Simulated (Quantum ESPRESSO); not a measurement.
# The (001) face of hcp Ru (6-atom slab): surface electronic structure, part 3 of 3

Wanted: the bands by layer, the work function or ionisation potential, and valence spectra of the (001) face of hcp Ru (6-atom slab).

From the literature, measured:
- Core-level shift, Ru 3d5/2 first-layer atoms (RuS1) relative to bulk: -390 meV (high-resolution XPS; clean Ru(0001) single crystal; 300 K). “Photoemission Investigation of Oxygen Intercalated Epitaxial Graphene on Ru(0001)”, 2018, arxiv:1802.00075.
- Core-level shift, Ru 3d5/2 second-layer atom S2 relative to bulk, clean surface: 133 meV (high-resolution XPS; clean single-crystal surface). “O- and H- induced surface core level shifts on Ru(0001): Prevalence of the additivity rule”, 2008, arxiv:0810.2977.
- Band energy, upward dispersing band B around Gamma relative to Fermi level: -6 eV (ARPES, 40 eV photons; clean single-crystal surface; 300 K; Rounded band position; surface has residual carbon contamination). “Electronic band structure of ultimately thin silicon oxide on Ru(0001)”, 2019, arxiv:1902.04514.

Quantum ESPRESSO 7.5; DFT, PBEsol, plane waves, ultrasoft GBRV pseudopotentials, scalar-relativistic.

So far, work function, upper face (eV): step 4 (planar potential and vacuum level) 5.14.

### 5. Bands by layer

The bands are solved at chosen points on the fixed potential, and their plane-wave coefficients give each state's share by layer.

bands.in

```
&control
  calculation = 'bands'
  prefix = 'pes'
  outdir = './tmp'
  pseudo_dir = './pp'
  verbosity = 'high'
/
&system
  ibrav = 0
  nat = 6
  ntyp = 1
  ecutwfc = 40.0
  ecutrho = 200.0
  occupations = 'smearing'
  nbnd = 56
  smearing = 'fd'
  degauss = 0.00367
/
&electrons
  conv_thr = 3.6e-08
  mixing_beta = 0.3
  electron_maxstep = 120
  mixing_mode = 'local-TF'
  diago_full_acc = .true.
/
ATOMIC_SPECIES
Ru 101.0700 ru_pbesol_v1.2.uspp.F.UPF
CELL_PARAMETERS angstrom
 2.706000040 0.000000000 0.000000000
 1.353000020 2.343463690 0.000000000
 0.000000000 0.000000000 24.702230120
ATOMIC_POSITIONS crystal
Ru 0.000000000 0.000000000 0.711227360
Ru 0.666666670 0.666666670 0.628924810
Ru 0.000000000 0.000000000 0.543324960
Ru 0.666666670 0.666666670 0.456675040
Ru 0.000000000 0.000000000 0.371075190
Ru 0.666666670 0.666666670 0.288772640
K_POINTS crystal
48
 -0.33333333 0.33333333 0.00000000 1
 -0.36666667 0.31666667 0.00000000 1
 -0.40000000 0.30000000 0.00000000 1
 -0.43333333 0.28333333 0.00000000 1
 -0.46666667 0.26666667 0.00000000 1
 0.50000000 0.25000000 0.00000000 1
 ! [... 40 more points ...]
 -0.36666667 0.26666667 0.00000000 1
 -0.35000000 0.30000000 0.00000000 1
```

On the command line:

```
$ OMP_NUM_THREADS=1 mpirun -n 4 pw.x -nk 4 -in bands.in > bands.out
```

What it wrote:

```text
[banner, memory and clock lines left out]
Program PWSCF v.7.5 starts

          URL

     Atomic positions and unit cell read from directory:
     ./tmp/pes.save/

     Message from routine setup:
     using ibrav=0 with symmetry is DISCOURAGED, use correct ibrav instead

     G-vector sticks info

     bravais-lattice index     =            0
     lattice parameter (alat)  =       5.1136  a.u.
     unit-cell volume          =    1057.1066 (a.u.)^3
     number of atoms/cell      =            6
     number of atomic types    =            1
     number of electrons       =        96.00
     number of Kohn-Sham states=           56
     kinetic-energy cutoff     =      40.0000  Ry
     charge density cutoff     =     200.0000  Ry
     Exchange-correlation= SLA  PW   PSX  PSC
                           (   1   4  10   8   0   0   0)

     celldm(1)=   5.113599  celldm(2)=   0.000000  celldm(3)=   0.000000
     celldm(4)=   0.000000  celldm(5)=   0.000000  celldm(6)=   0.000000

     crystal axes: (cart. coord. in units of alat)
               a(1) = (   1.000000   0.000000   0.000000 )
               a(2) = (   0.500000   0.866025   0.000000 )
               a(3) = (   0.000000   0.000000   9.128688 )

     reciprocal axes: (cart. coord. in units 2 pi/alat)
               b(1) = (  1.000000 -0.577351  0.000000 )
               b(2) = (  0.000000  1.154701  0.000000 )
               b(3) = (  0.000000  0.000000  0.109545 )

     PseudoPot. # 1 for Ru read from file:
     ./pp/ru_pbesol_v1.2.uspp.F.UPF
     Pseudo is Ultrasoft + core correction, Zval = 16.0
     Generated by new atomic code, or converted to UPF format
     Using radial grid of  967 points,  6 beta functions with:
                l(1) =   0
                l(2) =   0
                l(3) =   1
                l(4) =   1
                l(5) =   2
                l(6) =   2
     Q(r) pseudized with  8 coefficients,  rinner =    1.300   1.300   1.300
                                                       1.300   1.300

     atomic species   valence    mass     pseudopotential
     Ru               16.00   101.07000     Ru( 1.00)

     12 Sym. Ops., with inversion, found ( 6 have fractional translation)

                                    s                        frac. trans.

      isym =  1     identity

 cryst.   s( 1) = (     1          0          0      )
                  (     0          1          0      )
                  (     0          0          1      )

 cart.    s( 1) = (  1.0000000  0.0000000  0.0000000 )
                  (  0.0000000  1.0000000  0.0000000 )
                  (  0.0000000  0.0000000  1.0000000 )

      isym =  2     180 deg rotation - cart. axis [1,0,0]

 cryst.   s( 2) = (     1          0          0      )    f =(  0.3333333 )
                  (     1         -1          0      )       (  0.3333333 )
                  (     0          0         -1      )       (  0.0000000 )

 cart.    s( 2) = (  1.0000000  0.0000000  0.0000000 )    f =(  0.5000000 )
                  (  0.0000000 -1.0000000  0.0000000 )       (  0.2886750 )
                  (  0.0000000  0.0000000 -1.0000000 )       (  0.0000000 )

      isym =  3     120 deg rotation - cryst. axis [0,0,1]

 cryst.   s( 3) = (    -1          1          0      )
                  (    -1          0          0      )
                  (     0          0          1      )

 cart.    s( 3) = ( -0.5000000 -0.8660258  0.0000000 )
                  (  0.8660250 -0.5000000  0.0000000 )
                  (  0.0000000  0.0000000  1.0000000 )

      isym =  4     120 deg rotation - cryst. axis [0,0,-1]

 cryst.   s( 4) = (     0         -1          0      )
                  (     1         -1          0      )
                  (     0          0          1      )

 cart.    s( 4) = ( -0.5000000  0.8660258  0.0000000 )
[...]
isym =  5     180 deg rotation - cryst. axis [0,1,0]

 cryst.   s( 5) = (     0         -1          0      )    f =(  0.3333333 )
                  (    -1          0          0      )       (  0.3333333 )
                  (     0          0         -1      )       (  0.0000000 )

 cart.    s( 5) = ( -0.5000000 -0.8660258  0.0000000 )    f =(  0.5000000 )
                  ( -0.8660250  0.5000000  0.0000000 )       (  0.2886750 )
                  (  0.0000000  0.0000000 -1.0000000 )       (  0.0000000 )

      isym =  6     180 deg rotation - cryst. axis [1,1,0]

 cryst.   s( 6) = (    -1          1          0      )    f =(  0.3333333 )
                  (     0          1          0      )       (  0.3333333 )
                  (     0          0         -1      )       (  0.0000000 )

 cart.    s( 6) = ( -0.5000000  0.8660258  0.0000000 )    f =(  0.5000000 )
[...]
isym =  7     inversion

 cryst.   s( 7) = (    -1          0          0      )    f =(  0.3333333 )
[...]
cart.    s( 7) = ( -1.0000000  0.0000000  0.0000000 )    f =(  0.5000000 )
[...]
isym =  8     inv. 180 deg rotation - cart. axis [1,0,0]

 cryst.   s( 8) = (    -1          0          0      )
[...]
cart.    s( 8) = ( -1.0000000  0.0000000  0.0000000 )
[...]
isym =  9     inv. 120 deg rotation - cryst. axis [0,0,1]

 cryst.   s( 9) = (     1         -1          0      )    f =(  0.3333333 )
[...]
Dynamical RAM for     wfc (w. buffer):       3.86 MB

     Dynamical RAM for           str. fact:       0.77 MB

     Dynamical RAM for           local pot:       0.00 MB

     Dynamical RAM for          nlocal pot:       7.44 MB

     Dynamical RAM for                qrad:       1.14 MB

     Dynamical RAM for          rho,v,vnew:       5.16 MB

     Dynamical RAM for           G-vectors:       3.17 MB

     Dynamical RAM for          h,s,v(r/c):       0.57 MB

     Dynamical RAM for          <psi|beta>:       0.09 MB

     Dynamical RAM for                 psi:       7.72 MB

     Dynamical RAM for                hpsi:       7.72 MB

     Dynamical RAM for                spsi:       7.72 MB

     Dynamical RAM for      wfcinit/wfcrot:       7.79 MB

     Dynamical RAM for           addusdens:      37.65 MB

     The potential is recalculated from file :
     ./tmp/pes.save/charge-density

     negative rho (up, down):  4.567E-01 0.000E+00
     Starting wfcs are   78 randomized atomic wfcs

     Band Structure Calculation
     Davidson diagonalization with overlap

     Computing kpt #:     1  of    12 on this pool

     Computing kpt #:     2  of    12 on this pool

     Computing kpt #:     3  of    12 on this pool

     Computing kpt #:     4  of    12 on this pool

     Computing kpt #:     5  of    12 on this pool

     Computing kpt #:     6  of    12 on this pool

     Computing kpt #:     7  of    12 on this pool

     Computing kpt #:     8  of    12 on this pool

     Computing kpt #:     9  of    12 on this pool

     Computing kpt #:    10  of    12 on this pool

     Computing kpt #:    11  of    12 on this pool

     Computing kpt #:    12  of    12 on this pool

     ethr =  3.75E-11,  avg # of iterations = 36.2

     End of band structure calculation

          k =-0.3333 0.5774 0.0000 (  4491 PWs)   bands (ev):

   -63.2273 -63.2273 -62.9810 -62.9810 -62.7539 -62.7539 -33.6021 -33.6021
   -33.5249 -33.5130 -33.5130 -33.5081 -33.2580 -33.2128 -33.2128 -33.0931
   -32.9324 -32.9301 -32.9173 -32.9173 -32.8071 -32.8071 -32.7124 -32.7124
     4.2305   4.6380   5.0981   5.0981   5.2747   5.2747   5.4190   5.7652
     5.7652   5.8069   5.9731   6.9547   6.9547   7.1776   7.1776   7.6176
     7.6560   7.6718   7.6718   8.6588   8.7071   9.0672  10.0970  10.5612
    10.5612  10.9801  10.9801  11.0238  11.1016  11.1016  17.1714  17.1717

          k =-0.3667 0.5774 0.0000 (  4505 PWs)   bands (ev):

   -63.2278 -63.2278 -62.9846 -62.9783 -62.7543 -62.7543 -33.6143 -33.6106
   -33.5268 -33.5249 -33.4964 -33.4892 -33.2590 -33.2121 -33.2113 -33.0852
   -32.9492 -32.9332 -32.9126 -32.8971 -32.8122 -32.7953 -32.7158 -32.7090
[...]
k =-0.4000 0.5774 0.0000 (  4517 PWs)   bands (ev):

[...]
k =-0.4333 0.5774 0.0000 (  4521 PWs)   bands (ev):

[...]
k =-0.4667 0.5774 0.0000 (  4525 PWs)   bands (ev):

[...]
k = 0.5000 0.0000 0.0000 (  4529 PWs)   bands (ev):

[...]
k = 0.4667-0.0000 0.0000 (  4515 PWs)   bands (ev):

[...]
k = 0.4333 0.0000 0.0000 (  4529 PWs)   bands (ev):

[...]
k = 0.4000 0.0000 0.0000 (  4511 PWs)   bands (ev):

[...]
k = 0.3667-0.0000 0.0000 (  4515 PWs)   bands (ev):

[...]
k = 0.3333 0.0000 0.0000 (  4515 PWs)   bands (ev):

[...]
k = 0.3000-0.0000 0.0000 (  4497 PWs)   bands (ev):

[...]
k = 0.2667-0.0000 0.0000 (  4477 PWs)   bands (ev):

[...]
k = 0.2333 0.0000 0.0000 (  4493 PWs)   bands (ev):

[...]
k = 0.2000 0.0000 0.0000 (  4477 PWs)   bands (ev):

[...]
k = 0.1667-0.0000 0.0000 (  4471 PWs)   bands (ev):

[...]
k = 0.1333 0.0000 0.0000 (  4459 PWs)   bands (ev):

[...]
k = 0.1000 0.0000 0.0000 (  4475 PWs)   bands (ev):

[...]
k = 0.0667-0.0000 0.0000 (  4481 PWs)   bands (ev):

[...]
k = 0.0333 0.0000 0.0000 (  4485 PWs)   bands (ev):

[...]
k = 0.0000 0.0000 0.0000 (  4461 PWs)   bands (ev):

[...]
k = 0.0278-0.0160 0.0000 (  4487 PWs)   bands (ev):

[...]
k = 0.0556-0.0321 0.0000 (  4493 PWs)   bands (ev):

[...]
k = 0.0833-0.0481 0.0000 (  4471 PWs)   bands (ev):

[...]
k = 0.1111-0.0642 0.0000 (  4447 PWs)   bands (ev):

[...]
k = 0.3889-0.2245 0.0000 (  4547 PWs)   bands (ev):

[...]
k = 0.4167-0.2406 0.0000 (  4543 PWs)   bands (ev):

[...]
k = 0.4444-0.2566 0.0000 (  4537 PWs)   bands (ev):

[...]
k = 0.4722-0.2726 0.0000 (  4534 PWs)   bands (ev):

[...]
k = 0.5000-0.2887 0.0000 (  4522 PWs)   bands (ev):

[...]
k =-0.4833 0.3175 0.0000 (  4528 PWs)   bands (ev):

[...]
k =-0.4667 0.3464 0.0000 (  4538 PWs)   bands (ev):

[...]
k =-0.4500 0.3753 0.0000 (  4532 PWs)   bands (ev):

[...]
k =-0.4333 0.4041 0.0000 (  4526 PWs)   bands (ev):

[...]
k =-0.4167 0.4330 0.0000 (  4533 PWs)   bands (ev):

[...]
k =-0.4000 0.4619 0.0000 (  4531 PWs)   bands (ev):

[...]
k =-0.3833 0.4907 0.0000 (  4529 PWs)   bands (ev):

[...]
k =-0.3667 0.5196 0.0000 (  4497 PWs)   bands (ev):

[...]
k =-0.3500 0.5485 0.0000 (  4509 PWs)   bands (ev):

[...]
-32.9484 -32.9371 -32.9100 -32.8976 -32.8112 -32.7954 -32.7157 -32.7093
     4.2297   4.5912   4.9952   5.1208   5.2600   5.2756   5.4996   5.6205
     5.6898   5.9071   6.0445   6.9057   7.0294   7.1085   7.1277   7.5813
     7.5875   7.8058   7.8182   8.6544   8.6901   9.0703  10.0985  10.5579
    10.5640  10.8742  11.0339  11.0643  11.1315  11.1841  16.6667  17.0079

     XML data file, pseudopotentials, collected wavefunctions

                                        0.00s GPU  (     409 calls)
```

The job ended after 49 s (4 MPI ranks of Arm Neoverse V2, shared host).

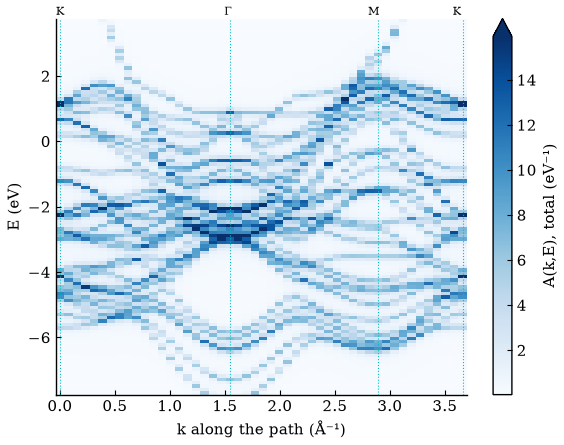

A(k,E), total over k along the path and E. Zero: Fermi level.

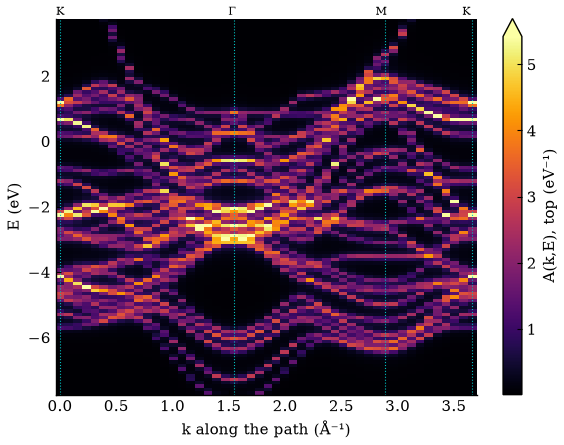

A(k,E), top over k along the path and E. Zero: Fermi level.

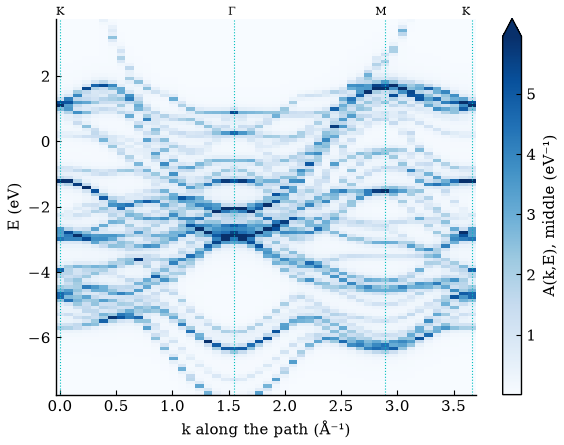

A(k,E), middle over k along the path and E. Zero: Fermi level.

Peaks of A(k,E) at the labelled points: for each region the eleven nearest the zero at most, each over 6 % of that point's highest, and the highest may be left out; weight and spread sum the levels within three half widths or 0.3 eV, so near peaks share levels. Peaks of the spectral function, the first 40 of 99 rows:

```
point  weight on  E (eV)  A (1/eV)  weight near the peak  rms spread of levels (eV)
    K      total   -4.14     17.35                     4                      0.086
    K      total   -3.94     7.833                     4                      0.086
    K      total   -2.96     13.22                     4                      0.111
    K      total   -2.72     13.27                     4                      0.111
    K      total   -2.24     22.22                     4                      0.022
    K      total   -1.22     10.55                     2                      0.024
    K      total   -0.84     6.691                     1                          0
    K      total     0.2     6.438                     1                          0
    K      total    0.66     13.06                     2                          0
    K      total    1.08     18.86                     5                      0.055
    K      total    1.18     16.61                     5                      0.055
    K        top    -4.5     2.768                 0.898                       0.07
    K        top   -4.14     7.797                 1.492                      0.062
    K        top   -3.94     1.587                 1.492                      0.062
    K        top   -2.96     3.024                 0.957                      0.111
    K        top   -2.72     3.433                 0.957                      0.111
    K        top   -2.24     10.77                 1.939                      0.022
    K        top   -1.24     2.681                  0.46                      0.021
    K        top   -0.84     2.412                 0.365                          0
    K        top     0.2     2.699                 0.421                          0
    K        top    0.66     6.375                 0.993                          0
    K        top     1.2     5.626                 1.301                       0.05
    K     middle   -4.64     6.246                 2.148                      0.117
    K     middle    -4.5     2.861                 1.203                      0.064
    K     middle    -4.1     2.375                 1.015                      0.081
    K     middle   -3.94     4.659                 1.015                      0.081
    K     middle   -2.96     7.168                 2.085                      0.111
    K     middle   -2.72     6.406                 2.085                      0.111
    K     middle   -2.28     0.827                 0.122                      0.019
    K     middle    -1.2     6.019                 1.081                      0.022
    K     middle   -0.84     1.866                  0.27                          0
    K     middle     0.2     1.041                 0.159                          0
    K     middle    1.08     11.69                 2.399                      0.047
    Γ      total   -2.76     11.33                     8                      0.148
    Γ      total   -2.58     16.71                     5                      0.133
    Γ      total   -2.34     9.259                     8                      0.206
    Γ      total    -2.2     16.03                     6                      0.108
    Γ      total   -2.06     19.75                     6                      0.108
    Γ      total    -1.2      13.1                     2                          0
    Γ      total   -0.86     7.167                     3                      0.129
```

States with weight above 0.08 nearest the zero at K of the zone, within the window kept, -8.0 to 3.8 eV (levels that the program groups as degenerate share a row):

```
E (eV)  weight, total  weight, top  weight, middle
 -2.25           1.00         0.47            0.05
 -2.23           2.00         1.00            0.00
 -1.25           1.00         0.35            0.30
 -1.20           1.00         0.11            0.78
 -0.84           1.00         0.36            0.27
  0.19           1.00         0.42            0.16
  0.66           2.00         0.99            0.01
  1.07           2.00         0.25            1.51
  1.12           1.00         0.28            0.44
  1.20           2.00         0.77            0.46
```

States with weight above 0.08 nearest the zero at Γ of the zone, within the window kept, -8.0 to 3.8 eV (levels that the program groups as degenerate share a row):

```
E (eV)  weight, total  weight, top  weight, middle
 -2.35           1.00         0.43            0.14
 -2.21           2.00         0.79            0.42
 -2.07           2.00         0.48            1.03
 -2.04           1.00         0.43            0.14
 -1.20           2.00         0.55            0.90
 -0.86           1.00         0.34            0.32
 -0.58           2.00         0.81            0.37
  0.24           2.00         0.63            0.75
  0.62           1.00         0.46            0.08
  0.88           2.00         0.58            0.85
```

States with weight above 0.08 nearest the zero at M of the zone, within the window kept, -8.0 to 3.8 eV (levels that the program groups as degenerate share a row):

```
E (eV)  weight, total  weight, top  weight, middle
 -1.53           1.00         0.23            0.55
 -1.44           1.00         0.40            0.20
 -0.83           1.00         0.35            0.30
 -0.35           1.00         0.36            0.27
 -0.31           1.00         0.30            0.40
  0.69           1.00         0.37            0.25
  0.85           1.00         0.41            0.18
  1.18           1.00         0.34            0.32
  1.34           1.00         0.45            0.11
  1.35           1.00         0.48            0.05
```

### 6. Results

```yaml
work_function: 5.14 eV
states_held_at_the_top: 0.66 eV at K (50 % on each face); 1.35 eV at M (48 % on each face); 1.94 eV at M (50 % on each face); -2.23 eV at K (50 % on each face)
```

**Reading.** The Fermi level of the (001) face of hcp Ru (6-atom slab) lies 5.14 eV below the vacuum. 5 levels of weight over 0.3 between −3.0 and 3.0 eV at the labelled points keep to the outer layers (over 36 % in the top region, under 6 % in the middle), as surface states do (in so thin a slab a quantum-well level with a node in the middle can look the same); of these the nearest to the zero is at 0.66 eV (K), an empty state that only inverse or two-photon photoemission would see. No difference from the measured values is worked out, since they weren't matched one to one with these outputs. Small or evenly spaced maxima in the DOS and spectra can be ripples of the k-mesh or the slab's few quantum-well levels. The slab's own atoms span 10.4 Å, so bulk bands appear as a few quantum-well levels, and states of the two faces can mix.

[Logs are printed without paths, hosts, clocks, repeated set-up lines and the standing remarks that a program may print on its own settings, such as how far it seeks lower states.]

[Hosts, paths, dates, database ids (printed as entryN), source tags and the programs' standing remarks are cut or masked in the printed files.]

[Maps of the electrostatic potential energy from the unnamed code leave out the sawtooth potential of an applied field or a dipole correction, so their vacuum need not be flat; work functions include it.]
